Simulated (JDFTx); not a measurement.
## Band-structure run of In2Au

- system: In2Au (Fm-3m, 3 atoms in the cell)
- method: Kohn-Sham DFT of a periodic cell, PBE, PseudoDojo-SR-PBE-0.5-standard, no spin polarisation (JDFTx 1.7.0 (patched build))

The structure derives from an entry of the Crystallography Open Database.

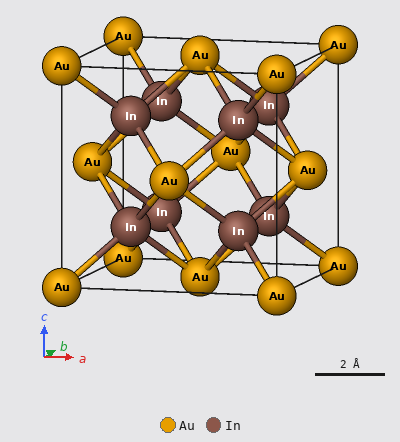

Figure 1. The structure as given in the input (ball-and-stick view of the cell 4 times as large as that of the calculation, set on its symmetry axes, seen slightly off an axis).

Input file:
```
lattice \
    0.0000000000     6.1434996312     6.1434996312 \
    6.1434996312     0.0000000000     6.1434996312 \
    6.1434996312     6.1434996312     0.0000000000
coords-type Lattice
ion Au     0.0000000000     0.0000000000     0.0000000000 1
ion In     0.7500000000     0.7500000000     0.7500000000 1
ion In     0.2500000000     0.2500000000     0.2500000000 1

ion-species pseudo/Au.upf
ion-species pseudo/In.upf
elec-cutoff 38 304
elec-ex-corr gga-PBE
elec-smearing Fermi 0.0018374661
elec-n-bands 30
electronic-minimize nIterations 30 energyDiffThreshold 1e-06
davidson-band-ratio 1.3
forces-output-coords Cartesian
include path.kpoints
symmetries none
fix-electron-density run.$VAR

dump-name bands.$VAR
dump End Ecomponents EigStats BandEigs Kpoints Forces
```

File path.kpoints:
```
kpoint +0.0000000000 +0.0000000000 +0.0000000000 0.020000000000
kpoint +0.0714285714 +0.0000000000 +0.0714285714 0.020000000000
kpoint +0.1428571429 +0.0000000000 +0.1428571429 0.020000000000
kpoint +0.2142857143 +0.0000000000 +0.2142857143 0.020000000000
kpoint +0.2857142857 +0.0000000000 +0.2857142857 0.020000000000
kpoint +0.3571428571 +0.0000000000 +0.3571428571 0.020000000000
kpoint +0.4285714286 +0.0000000000 +0.4285714286 0.020000000000
kpoint +0.5000000000 +0.0000000000 +0.5000000000 0.020000000000
kpoint +0.5000000000 +0.0833333333 +0.5833333333 0.020000000000
kpoint +0.5000000000 +0.1666666667 +0.6666666667 0.020000000000
kpoint +0.5000000000 +0.2500000000 +0.7500000000 0.020000000000
kpoint +0.4375000000 +0.3125000000 +0.7500000000 0.020000000000
kpoint +0.3750000000 +0.3750000000 +0.7500000000 0.020000000000
kpoint +0.3281250000 +0.3281250000 +0.6562500000 0.020000000000
kpoint +0.2812500000 +0.2812500000 +0.5625000000 0.020000000000
kpoint +0.2343750000 +0.2343750000 +0.4687500000 0.020000000000
kpoint +0.1875000000 +0.1875000000 +0.3750000000 0.020000000000
kpoint +0.1406250000 +0.1406250000 +0.2812500000 0.020000000000
kpoint +0.0937500000 +0.0937500000 +0.1875000000 0.020000000000
kpoint +0.0468750000 +0.0468750000 +0.0937500000 0.020000000000
kpoint +0.0000000000 +0.0000000000 +0.0000000000 0.020000000000
kpoint +0.0833333333 +0.0833333333 +0.0833333333 0.020000000000
kpoint +0.1666666667 +0.1666666667 +0.1666666667 0.020000000000
kpoint +0.2500000000 +0.2500000000 +0.2500000000 0.020000000000
kpoint +0.3333333333 +0.3333333333 +0.3333333333 0.020000000000
kpoint +0.4166666667 +0.4166666667 +0.4166666667 0.020000000000
kpoint +0.5000000000 +0.5000000000 +0.5000000000 0.020000000000
kpoint +0.5250000000 +0.4500000000 +0.5250000000 0.020000000000
kpoint +0.5500000000 +0.4000000000 +0.5500000000 0.020000000000
kpoint +0.5750000000 +0.3500000000 +0.5750000000 0.020000000000
kpoint +0.6000000000 +0.3000000000 +0.6000000000 0.020000000000
kpoint +0.6250000000 +0.2500000000 +0.6250000000 0.020000000000
kpoint +0.5625000000 +0.2500000000 +0.6875000000 0.020000000000
kpoint +0.5000000000 +0.2500000000 +0.7500000000 0.020000000000
kpoint +0.5000000000 +0.2916666667 +0.7083333333 0.020000000000
kpoint +0.5000000000 +0.3333333333 +0.6666666667 0.020000000000
kpoint +0.5000000000 +0.3750000000 +0.6250000000 0.020000000000
kpoint +0.5000000000 +0.4166666667 +0.5833333333 0.020000000000
kpoint +0.5000000000 +0.4583333333 +0.5416666667 0.020000000000
kpoint +0.5000000000 +0.5000000000 +0.5000000000 0.020000000000
kpoint +0.4791666667 +0.4791666667 +0.5416666667 0.020000000000
kpoint +0.4583333333 +0.4583333333 +0.5833333333 0.020000000000
kpoint +0.4375000000 +0.4375000000 +0.6250000000 0.020000000000
kpoint +0.4166666667 +0.4166666667 +0.6666666667 0.020000000000
kpoint +0.3958333333 +0.3958333333 +0.7083333333 0.020000000000
kpoint +0.3750000000 +0.3750000000 +0.7500000000 0.020000000000
kpoint +0.6250000000 +0.2500000000 +0.6250000000 0.020000000000
kpoint +0.5833333333 +0.1666666667 +0.5833333333 0.020000000000
kpoint +0.5416666667 +0.0833333333 +0.5416666667 0.020000000000
kpoint +0.5000000000 +0.0000000000 +0.5000000000 0.020000000000
```

Command:
```bash
jdftx -c 1 -i bands.in -o bands.out
```

Output:
```
*************** JDFTx 1.7.0 (patched build) ***************

Input parsed successfully to the following command list (including defaults):
[... the input with its defaults ...]

---------- Initializing the Grid ----------
R =
[            0       6.1435       6.1435  ]
[       6.1435            0       6.1435  ]
[       6.1435       6.1435            0  ]
unit cell volume = 463.743
G =
[  -0.511369   0.511369   0.511369  ]
[   0.511369  -0.511369   0.511369  ]
[   0.511369   0.511369  -0.511369  ]
Minimum fftbox size, Smin = [  72  72  72  ]
Chosen fftbox size, S = [  72  72  72  ]

---------- Initializing tighter grid for wavefunction operations ----------
R =
[            0       6.1435       6.1435  ]
[       6.1435            0       6.1435  ]
[       6.1435       6.1435            0  ]
unit cell volume = 463.743
G =
[  -0.511369   0.511369   0.511369  ]
[   0.511369  -0.511369   0.511369  ]
[   0.511369   0.511369  -0.511369  ]
Minimum fftbox size, Smin = [  52  52  52  ]
Chosen fftbox size, S = [  54  54  54  ]

---------- Exchange Correlation functional ----------
Initalized PBE GGA exchange.
Initalized PBE GGA correlation.

---------- Setting up pseudopotentials ----------
Width of ionic core gaussian charges (only for fluid interactions / plotting) set to 0

Reading pseudopotential file 'pseudo/Au.upf':
  'Au' pseudopotential, 'PBE' functional
  Generated using ONCVPSP code by D. R. Hamann
  19 valence electrons, 4 orbitals, 7 projectors, 1001 radial grid points, with lMax = 3
    5S    l: 0   occupation:  2.0   eigenvalue: -3.982491
    5P    l: 1   occupation:  6.0   eigenvalue: -2.196962
    5D    l: 2   occupation: 10.0   eigenvalue: -0.252734
    6S    l: 0   occupation:  1.0   eigenvalue: -0.211760
  Core radius for overlap checks: 1.57 bohrs.

Reading pseudopotential file 'pseudo/In.upf':
  'In' pseudopotential, 'PBE' functional
  Generated using ONCVPSP code by D. R. Hamann
  13 valence electrons, 3 orbitals, 6 projectors, 1001 radial grid points, with lMax = 2
    4D    l: 2   occupation: 10.0   eigenvalue: -0.684392
    5S    l: 0   occupation:  2.0   eigenvalue: -0.301765
    5P    l: 1   occupation:  1.0   eigenvalue: -0.092561
  Core radius for overlap checks: 2.17 bohrs.

Initialized 2 species with 3 total atoms.

Folded 50 k-points by 1x1x1 to 50 k-points.

---------- Setting up k-points, bands, fillings ----------
No reducable k-points.
Computing the number of bands and number of electrons
Calculating initial fillings.
nElectrons:  45.000000   nBands: 30   nStates: 50

----- Setting up reduced wavefunction bases (one per k-point) -----
average nbasis = 5175.880 , ideal nbasis = 5188.561

---------- Setting up ewald sum ----------
Optimum gaussian width for ewald sums = 2.607942 bohr.
Real space sum over 1331 unit cells with max indices [  5  5  5  ]
Reciprocal space sum over 3375 terms with max indices [  7  7  7  ]

---------- Allocating electronic variables ----------
Reading n from file 'run.n' ... done
Initializing wave functions:  linear combination of atomic orbitals
Note: number of bands (30) exceeds available atomic orbitals (28)

----------- Band structure minimization -------------
Minimization will be done independently for each quantum number.

---- Minimization of quantum number:     0  [ +0.0000000 +0.0000000 +0.0000000 ]  0.040000000 ----
BandDavidson: Iter:   0  Eband: -0.009355849850715
BandDavidson: Iter:   1  Eband: -0.038324450517463  dEband: -2.896860e-02
BandDavidson: Iter:   2  Eband: -0.043637174592773  dEband: -5.312724e-03
BandDavidson: Iter:   3  Eband: -0.044468755311489  dEband: -8.315807e-04
[... 736 lines of inner loops ...]
BandDavidson: Iter:  10  Eband: -0.029428595152229  dEband: -1.429595e-06
BandDavidson: Iter:  11  Eband: -0.029429556854107  dEband: -9.617019e-07
BandDavidson: Converged (dEband<1.000000e-06)
	FillingsUpdate:  mu: +0.502995537  nElectrons: 45.000000
WARNING: these k-points are no uniform mesh, so that mu and the fillings of partly filled bands are only those of these points: take mu from the calculation that made the density or potential.

Dumping 'bands.eigStats' ...
	eMin: -3.430634 at state 17 ( [ +0.140625 +0.140625 +0.281250 ] spin 0 )
	HOMO: +0.499174 at state 41 ( [ +0.458333 +0.458333 -0.416667 ] spin 0 )
	mu  : +0.502996
	LUMO: +0.505229 at state 8 ( [ +0.500000 +0.083333 -0.416667 ] spin 0 )
	eMax: +0.902505 at state 33 ( [ +0.500000 +0.250000 -0.250000 ] spin 0 )
	HOMO-LUMO gap: +0.006055
	Optical gap  : +0.018801 at state 40 ( [ +0.479167 +0.479167 -0.458333 ] spin 0 )
Done!
```

Results in brief:

- outcome: converged
- space group (tolerance 0.01 Å): Fm-3m (225)
- electrons treated: 45
- Fermi energy of the self-consistent step: 13.279 eV
- gap on the band path: 0.00 eV
- hardware: 1 thread of Intel Xeon @ 2.50GHz (Skylake/Cascade Lake), 12 GiB of memory available, shared host
- wall time: 2.3 min
- peak memory: 0.22 GiB

Remarks:

Spin–orbit coupling is left out, which matters for Au.
